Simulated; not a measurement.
# How the atoms of CdCl₂ vibrate

CdCl₂ (space group P4̄m2, No. 115). Drawn are two of the zone-centre modes. The arrows give direction and relative size of each atom's displacement. Modes computed with PBEsol by linear response (a plane-wave cutoff of 420 eV and 6 × 6 × 6 k-points), at the computed lattice constants.

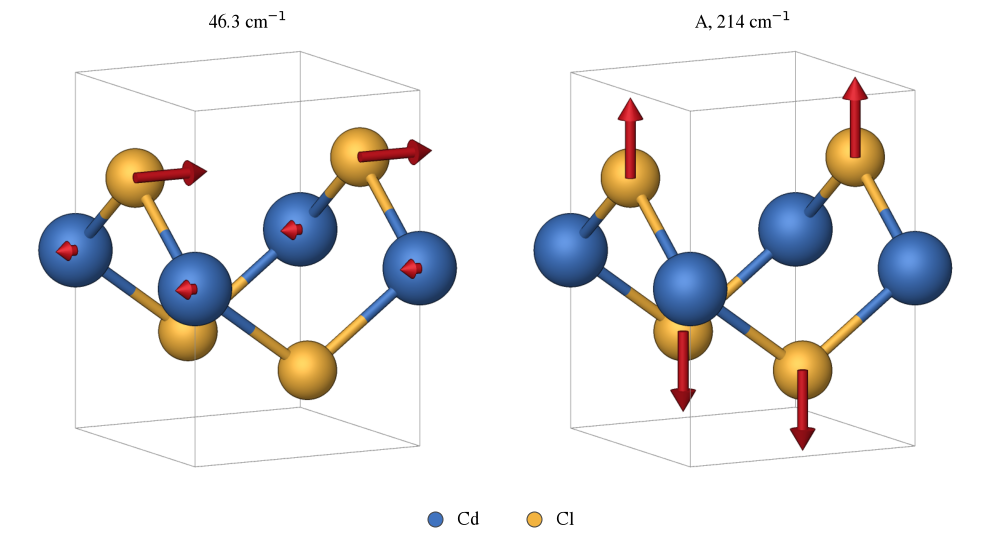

- The mode at 46.3 cm⁻¹ is twofold, so the motion can also point elsewhere; in it Cl has 81 % of the kinetic energy.
- The A mode at 214 cm⁻¹: the Cd atom stays at rest and the Cl atoms move. It absorbs no infrared light.
- The electric field that a polar vibration sets up near the zone centre splits off a longitudinal mode at a higher frequency, which isn't drawn here.

CdCl₂ normally takes another structure (R3̄m). Its layers are held together partly by dispersion forces, which PBEsol leaves out, so spacings and soft modes between them are uncertain.

Cost of the run (DFPT phonons, PBEsol, CdCl2, 3 atoms, k-mesh 6×6×6, cutoff 420 eV): 2.7 min of wall time on 2 threads of Intel Xeon Platinum 8259CL at 2.50GHz (Skylake/Cascade Lake), shared host.
